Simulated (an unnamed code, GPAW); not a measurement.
# Accuracy in the optics of BiAs (model structure)

Settings are changed, step by step, from a base run on BiAs (model structure). The cell was made here by substitution or stacking, whether or not such a phase is known. The cell is first relaxed with the unnamed code.

Calculated with GPAW 26.7.0; DFT, PBE, plane-wave PAW (GPAW data sets), scalar-relativistic, RPA, optical limit.

## 1. The starting structure

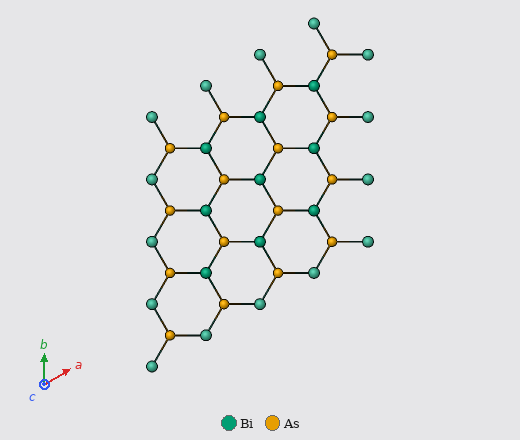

The starting structure, seen from above (bismuth teal, arsenic orange). 3×3×1 cells are drawn. Some periodic images of atoms are drawn too.

The cell holds 2 atoms: 1 Bi and 1 As. Cell: a = 4.193 Å, b = 4.193 Å, c = 26.672 Å, α = 90.0°, β = 90.0°, γ = 60.0°. All Sb replaced by Bi in a single layer of SbAs. Vacuum lies along c. The height across the vacuum is the one that the program set for its solve, not the one typed.

## 2. Relaxation

The structure was built or cut out here, so it is relaxed before any spectrum is computed.

This step: DFT, PBE, plane-wave PAW, default files, scalar-relativistic, relaxation (unnamed code).

input.yaml

```yaml
crystal:
  lattice:
    - [4.1930637839, 0.0, 0.0]
    - [2.096531892, 3.6312997566, 0.0]
    - [0.0, 0.0, 17.39222307]
  atoms:
    - { symbol: Bi, position: [0.6666666667, 0.6666666667, 0.54128088] }
    - { symbol: As, position: [0.0, 0.0, 0.45871912] }
  periodic: [true, true, false]
kpoints:
  mp_grid: { grid: [6, 6, 1] }
scf:
  occupations: { method: fermi_dirac, width: 0.05 }
hamiltonian:
  xc: pbe
output:
  forces: true
  stress: true
relax:
  f_tol: 0.02
  max_steps: 50
  cell: {}
```

Command:

```console
> dft run input.yaml --threads 1 --pin off --max-ram 4096MiB --backend cpu --events-out ev --progress --plain --runs-dir out
```

Numbers of over 12 decimals in the logs are rounded to 6 here.

The log of the run:

```text
[...]
--- Relaxed structure (6 steps of the walk, 5 accepted, 1 SCFs on fresh bases) ---
  F+E_penalty+E_count = -17252.47527113 eV   max|allowed force component| = 1.932e-3 eV/Å   (the final SCF, on the basis selected at the relaxed cell)
  cell:  # Å, volume = 370.4345 Å³
    - [4.004642, -2.7570256272632003e-11, 0]
    - [2.002321, 3.468122, 0]
    - [0, 0, 26.671865]
  atoms:
    - { symbol: Bi, position: [0.666667, 0.666667, 0.355018] }
    - { symbol: As, position: [1.599224587641545e-17, 0, 0.297063] }
[key lines of the parts left out:]
SCF converged after 7 iterations
Free energy (F): -17252.475271 eV
Fermi energy:    -4.267992 eV
P = ½ c Tr σ = 0.0050 N/m
```

Run time: 33 s. Hardware: 1 thread of Arm Neoverse V1, shared host; peak memory 0.48 GiB.

With the open boundary the program solves in a cell lengthened to 26.7 Å along the normal; volumes below are of that cell.

Relaxation path:

| step | energy less that of the first step (eV) | largest force component (eV/Å) | volume (Å³) |
| --- | --- | --- | --- |
| 1 | 0.0000 | 0.3712 | 406.11 |
| 2 | 0.0167 | 1.2068 | 382.40 |
| 3 | -0.0473 | 0.0778 | 394.49 |
| 4 | -0.0703 | 0.1296 | 384.17 |
| 5 | -0.0834 | 0.0452 | 369.21 |
| 6 | -0.0836 | 0.0017 | 370.43 |
| 7* | -0.0827 | 0.0019 | 370.43 |

Relaxation steps marked * repeat the geometry before them on a plane-wave basis chosen anew for their cell, so energy and pressure can jump there. Relaxation step 2 was tried and not accepted.

The run keeps the 6 symmetry operations that it works with, so distortions that break them were not tested.

| cell as run | before | after | change |
| --- | --- | --- | --- |
| a (Å) | 4.193 | 4.005 | -4.5 % |
| b (Å) | 4.193 | 4.005 | -4.5 % |

The atoms that moved most (Å, along periodic axes as changes of fractional coordinates times the final cell, across vacuum about the mean position):

| atom | dx | dy | dz | length |
| --- | --- | --- | --- | --- |
| Bi1 | 0.000 | 0.000 | 0.055 | 0.055 |
| As2 | 0.000 | 0.000 | -0.055 | 0.055 |

Final coordinates:

```xyz
2
Lattice="4.0046 0.0000 0.0000 2.0023 3.4681 0.0000 0.0000 0.0000 26.6719" Properties=species:S:1:pos:R:3
Bi    4.0046    2.3121    9.4690
As    0.0000    0.0000    7.9232
```

The relaxation ends with a largest force component of 0.0019 eV/Å.

## 3. Ground state

First the ground state: is it a metal or has it a gap?

This step: DFT, PBE, plane-wave PAW (GPAW data sets), scalar-relativistic, ground state (GPAW 26.7.0).

The cell differs from the one that the last finished run ended in (c 26.672 → 17.392 Å).

gs.py

```python
from ase import Atoms
from ase.dft.bandgap import bandgap
from gpaw import GPAW, PW, FermiDirac

atoms = Atoms(['Bi', 'As'],
              cell=[[4.004642134691, -0.000000000029, 0.000000000000],
                    [2.002321067370, 3.468121821693, 0.000000000000],
                    [0.000000000000, 0.000000000000, 17.392223070000]],
              scaled_positions=[[0.666666666667, 0.666666666667, 0.544438812700],
                                [0.000000000000, 0.000000000000, 0.455561187300]],
              pbc=[True, True, False])
atoms.calc = GPAW(mode=PW(450), xc='PBE', kpts={'size': (7, 7, 1), 'gamma': True},
                  occupations=FermiDirac(0.05), maxiter=150, txt='gs.txt')
print('energy (eV)', atoms.get_potential_energy())
print('Fermi level (eV)', atoms.calc.get_fermi_level())
print('valence electrons', atoms.calc.get_number_of_electrons())
print('gap (eV)', bandgap(atoms.calc, output=None)[0])
print('direct gap (eV)', bandgap(atoms.calc, direct=True, output=None)[0])
atoms.calc.write('gs.gpw')
```

Command:

```console
> OMP_NUM_THREADS=1 python gs.py
```

The log of the run:

```text
__  _  _
 | _ |_)|_||  |
 |__||  | ||/\| - 26.7.0

Versions:
  Python: 3.12.14
  ASE:    3.29.0
  Numpy:  2.5.5
  Scipy:  1.18.1
  Libxc:  7.0.0

Input parameters:
  mode=PW(ecut=450.000000),
  kpts=MonkhorstPack(size=(7, 7, 1), gamma=True),
  maxiter=150,
  occupations=Occupations(name='fermi-dirac', width=0.05, fixmagmom=False),
  xc=XC(name='PBE')

Diagonalizing LCAO Hamiltonian
Converting LCAO to pw mode

[...]
|          3 |       -24.775 |     2.000 |
[...]
|         11 |         0.894 |     0.000 |
|         12 |         0.894 |     0.000 |

Gap: 1.095 eV
Transition (v -> c):
  (s=0, k=0, n=9, [0.00, 0.00, 0.00]) -> (s=0, k=0, n=10, [0.00, 0.00, 0.00])
No difference between direct/indirect transitions
vacuum-level: 2.495  # V

--- standard output ---
energy (eV) -9.142422
Fermi level (eV) -1.791680
valence electrons 20.0
gap (eV) 1.094532
direct gap (eV) 1.094532
[key lines of the parts left out:]
Converged in 11 steps
Free energy:      -9.142423
dipole moment: (-17.444885, -10.071809, 0.097517)  # |e|*Ang
```

Read-outs, printed or worked out from the files:

- energy: -9.142 eV
- Fermi energy: -1.792 eV
- gap on the k-mesh: 1.095 eV
- direct gap on the mesh: 1.095 eV
- electrons: 20

There is a gap, 1.09 eV on this mesh (points off the mesh can give less), so no carriers' term is needed.

## 4. Bands for the response

At the fixed density, many empty bands are solved on the mesh of the response, since the spectrum sums over them.

This step: DFT, PBE, plane-wave PAW (GPAW data sets), scalar-relativistic, bands at fixed density (GPAW 26.7.0).

nscf.py

```python
from ase.dft.bandgap import bandgap
from gpaw import GPAW, FermiDirac

calc = GPAW('gs.gpw').fixed_density(kpts={'size': (18, 18, 1), 'gamma': True}, nbands=51, convergence={'bands': 45},
                                    occupations=FermiDirac(0.001), txt='nscf.txt')
print('gap (eV)', bandgap(calc, output=None)[0])
print('direct gap (eV)', bandgap(calc, direct=True, output=None)[0])
print('top band over the Fermi level (eV)', min(calc.get_eigenvalues(kpt=k)[44] for k in range(len(calc.get_ibz_k_points()))) - calc.get_fermi_level())
calc.write('full.gpw', mode='all')
```

Command:

```console
> OMP_NUM_THREADS=1 python nscf.py
```

The log of the run:

```text
Diagonalizing LCAO Hamiltonian
Converting LCAO to pw mode
convergence criteria:
- Maximum integral of absolute [eigenst]ate change: 4e-08 eV^2 / valence electron
maximum number of iterations: 150

SCF iterations
|iter     |      energy | eigst |  dens |
|iter:   1||             | +3.57 |       |
|iter:   2||             | +2.09 |       |
|iter:   3||             | +1.02 |       |
[...]
|iter:  12||             | -6.38 |       |
|iter:  13||             | -6.95 |       |
|iter:  14||             | -7.51c|       |
SCF steps: 14
  __  _  _
 | _ |_)|_||  |
 |__||  | ||/\| - 26.7.0

Versions:
  Python: 3.12.14
  ASE:    3.29.0
  Numpy:  2.5.5
  Scipy:  1.18.1
  Libxc:  7.0.0

Input parameters:
  mode=PW(ecut=450.000000),
  convergence={'bands': 45},
  gpts=array([20, 20, 90]),
  kpts=MonkhorstPack(size=(18, 18, 1), gamma=True),
  maxiter=150,
  nbands=51,
  occupations=Occupations(name='fermi-dirac', width=0.001, fixmagmom=False),
  parallel={},
  xc=XC(name='PBE')

--- standard output ---
gap (eV) 1.094532
direct gap (eV) 1.094532
top band over the Fermi level (eV) 16.607934
```

## 5. Dielectric function, RPA

Local fields let the induced charge screen the field inside the cell, which as a rule lowers ε, most along directions where the density is uneven.

This step: DFT, PBE, plane-wave PAW (GPAW data sets), scalar-relativistic, RPA, optical limit (GPAW 26.7.0).

df.py

```python
from gpaw.response.df import DielectricFunction

df = DielectricFunction('full.gpw', frequencies={'type': 'nonlinear', 'domega0': 0.03, 'omega2': 8},
                        ecut=50,
                        eta=0.2,
                        nbands=45,
                        truncation='2D',
                        txt='df.txt')
for direction in ['x', 'z']:
    df.get_polarizability(xc='RPA', direction=direction, filename=f'df_{direction}.csv')
```

Command:

```console
> OMP_NUM_THREADS=1 python df.py
```

The log of the run:

```text
Using integrator: PointIntegrator
NonLinearFrequencyDescriptor(from 0.000 to 41.107 eV, 439 points)
Nonperiodic BCs:  [False False  True]
Using integrator: PointIntegrator
NonLinearFrequencyDescriptor(from 0.000 to 41.107 eV, 439 points)
Nonperiodic BCs:  [False False  True]

Calculating chi0 body with:
    Ground state adapter containing:
    Number of spins: 1
    Number of kpoints: 324
    Number of irreducible kpoints: 37
    Number of completely occupied states: 10
    Number of partially occupied states: 10

    Linear response parametrization:
    q_c: [0.0, 0.0, 0.0]
[...]
Calculating chi0 optical extensions with:
    Ground state adapter containing:
    Number of spins: 1
    Number of kpoints: 324
    Number of irreducible kpoints: 37
    Number of completely occupied states: 10
    Number of partially occupied states: 10

    Linear response parametrization:
    Number of frequency points: 439
    Planewave cutoff: 50.0
    Number of bands: 45
    Number of planewaves: 189
    Broadening (eta): 0.2
Integrating chi0 head and wings.

Symmetries of q_c:
    Direct symmetries (Uq -> q): 6
    Indirect symmetries (TUq -> q): 6
In total 12 allowed symmetries.

37 groups of equivalent kpoints. 88.580247% reduction.

Integral kind: spectral function wings
```

Read-outs, printed or worked out from the files:

- static polarisability along x: 5.632 Å

Sum at mesh points, not converged in k; values under the direct gap are tails of Lorentzian lines. Table of absorbance of the free sheet, E ∥ x by photon energy; read off at these points:

```
photon energy (eV)  absorbance of the free sheet, E ∥ x (%)
               0.0                                        0
               1.0                                     1.07
               2.0                                     5.83
               2.6                                     10.9
               3.0                                     9.99
               3.5                                     12.3
               4.0                                     10.3
               5.0                                     9.34
               6.0                                     5.11
               7.0                                     3.91
               8.0                                     3.86
               9.0                                     2.72
              10.0                                     3.03
              11.0                                     2.29
              12.0                                     2.13
              13.0                                     1.79
              14.0                                     1.68
              15.0                                     1.84
              16.0                                     2.24
              16.1                                     2.54
```

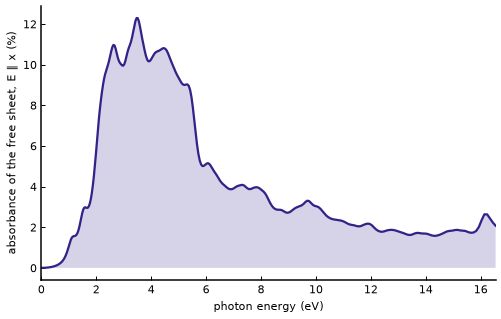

Absorbance of the free sheet, E ∥ x, plotted against photon energy.

The absorbance of the free sheet, E ∥ x has its highest peak at 3.47 eV. 

## 6. Local-field cutoff, 100 eV

The size of the dielectric matrix is changed.

df.py

```python
from gpaw.response.df import DielectricFunction

df = DielectricFunction('full.gpw', frequencies={'type': 'nonlinear', 'domega0': 0.03, 'omega2': 8},
                        ecut=100,
                        eta=0.2,
                        nbands=45,
                        truncation='2D',
                        txt='df.txt')
for direction in ['z']:
    df.get_polarizability(xc='RPA', direction=direction, filename=f'df_{direction}.csv')
```

Command:

```console
> OMP_NUM_THREADS=1 python df.py
```

The log of the run:

```text
Using integrator: PointIntegrator
NonLinearFrequencyDescriptor(from 0.000 to 41.107 eV, 439 points)
Nonperiodic BCs:  [False False  True]
Using integrator: PointIntegrator
NonLinearFrequencyDescriptor(from 0.000 to 41.107 eV, 439 points)
Nonperiodic BCs:  [False False  True]

Calculating chi0 body with:
    Ground state adapter containing:
    Number of spins: 1
    Number of kpoints: 324
    Number of irreducible kpoints: 37
    Number of completely occupied states: 10
    Number of partially occupied states: 10

    Linear response parametrization:
    q_c: [0.0, 0.0, 0.0]
[...]
Calculating chi0 optical extensions with:
    Ground state adapter containing:
    Number of spins: 1
    Number of kpoints: 324
    Number of irreducible kpoints: 37
    Number of completely occupied states: 10
    Number of partially occupied states: 10

    Linear response parametrization:
    Number of frequency points: 439
    Planewave cutoff: 100.0
    Number of bands: 45
    Number of planewaves: 587
    Broadening (eta): 0.2
Integrating chi0 head and wings.

Symmetries of q_c:
    Direct symmetries (Uq -> q): 6
    Indirect symmetries (TUq -> q): 6
In total 12 allowed symmetries.

37 groups of equivalent kpoints. 88.580247% reduction.

Integral kind: spectral function wings
```

The runs together. Im polarisability per area against photon energy; read off at these points:

```csv
photon energy (eV),base run (Å),"local-field cutoff, 100 eV (Å)"
0.0,0,0
1.0,0.00160,0.00159
2.0,0.0111,0.0109
3.0,0.0131,0.0129
4.0,0.0254,0.0252
5.0,0.0775,0.0778
5.6,0.116,0.117
6.0,0.0859,0.0860
7.0,0.0453,0.0449
8.0,0.0940,0.0926
9.0,0.160,0.159
10.0,0.167,0.167
11.0,0.198,0.199
12.0,0.272,0.272
13.0,0.350,0.349
13.9,0.538,0.536
14.0,0.531,0.529
15.0,0.440,0.439
16.0,0.563,0.557
```

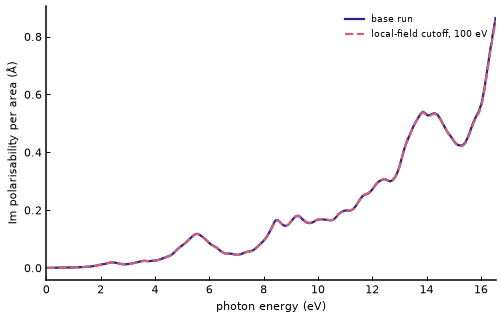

Im polarisability per area, plotted against photon energy.

The Im polarisability per area (base run) has a distinct peak at 13.9 eV. 

## 7. Broadening, 0.02 eV

Only the lines' width or shape changes, not the transitions.

df.py

```python
from gpaw.response.df import DielectricFunction

df = DielectricFunction('full.gpw', frequencies={'type': 'nonlinear', 'domega0': 0.03, 'omega2': 8},
                        ecut=50,
                        eta=0.02,
                        nbands=45,
                        truncation='2D',
                        txt='df.txt')
for direction in ['x']:
    df.get_polarizability(xc='RPA', direction=direction, filename=f'df_{direction}.csv')
```

Command:

```console
> OMP_NUM_THREADS=1 python df.py
```

The log of the run:

```text
Using integrator: PointIntegrator
NonLinearFrequencyDescriptor(from 0.000 to 41.107 eV, 439 points)
Nonperiodic BCs:  [False False  True]
Using integrator: PointIntegrator
NonLinearFrequencyDescriptor(from 0.000 to 41.107 eV, 439 points)
Nonperiodic BCs:  [False False  True]

Calculating chi0 body with:
    Ground state adapter containing:
    Number of spins: 1
    Number of kpoints: 324
    Number of irreducible kpoints: 37
    Number of completely occupied states: 10
    Number of partially occupied states: 10

    Linear response parametrization:
    q_c: [0.0, 0.0, 0.0]
[...]
Calculating chi0 optical extensions with:
    Ground state adapter containing:
    Number of spins: 1
    Number of kpoints: 324
    Number of irreducible kpoints: 37
    Number of completely occupied states: 10
    Number of partially occupied states: 10

    Linear response parametrization:
    Number of frequency points: 439
    Planewave cutoff: 50.0
    Number of bands: 45
    Number of planewaves: 189
    Broadening (eta): 0.02
Integrating chi0 head and wings.

Symmetries of q_c:
    Direct symmetries (Uq -> q): 6
    Indirect symmetries (TUq -> q): 6
In total 12 allowed symmetries.

37 groups of equivalent kpoints. 88.580247% reduction.

Integral kind: spectral function wings
```

Read-outs, printed or worked out from the files:

```
static polarisability along x : 5.679 Å
```

The absorbance of the free sheet has structure finer than the step of the table below, so its rows give means over 1 eV, whole bins alone (the curve runs from 0 to 16.5 eV). Peaks (eV: height): base run 3.5: 12.3; broadening, 0.02 eV 2.3: 16.6, 2.6: 18.5, 2.9: 15.0, 3.1: 16.9, 3.4: 16.4, 3.5: 19.8, 4.8: 13.6.

The runs together. Absorbance of the free sheet against photon energy; means over each step:

```
photon energy (eV)  base run (%)  broadening, 0.02 eV (%)
                 1          1.07                    0.893
                 2          6.14                     6.70
                 3          10.8                     11.7
                 4          10.8                     11.1
                 5          9.52                     10.2
                 6          5.34                     4.46
                 7          4.01                     3.66
                 8          3.66                     3.50
                 9          2.87                     2.58
                10          2.97                     2.98
                11          2.26                     2.10
                12          2.00                     1.85
                13          1.77                     1.66
                14          1.66                     1.55
                15          1.80                     1.80
                16          2.14                     2.19
```

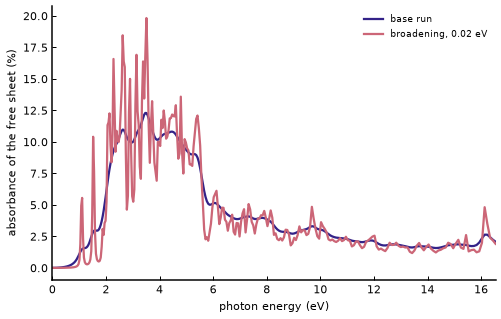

Absorbance of the free sheet against photon energy.

The static polarisability goes from 5.63 to 5.68 Å.

(Part 1 of 2 ends here.)

[Machine, clock and banner lines and Python warnings are left out of the logs.]

[Logs are printed without paths, hosts, clocks, repeated set-up lines and the standing remarks that a program may print on its own settings, such as how far it seeks lower states.]

[Hosts, paths, dates, database ids (printed as entryN), source tags and the programs' standing remarks are cut or masked in the printed files.]
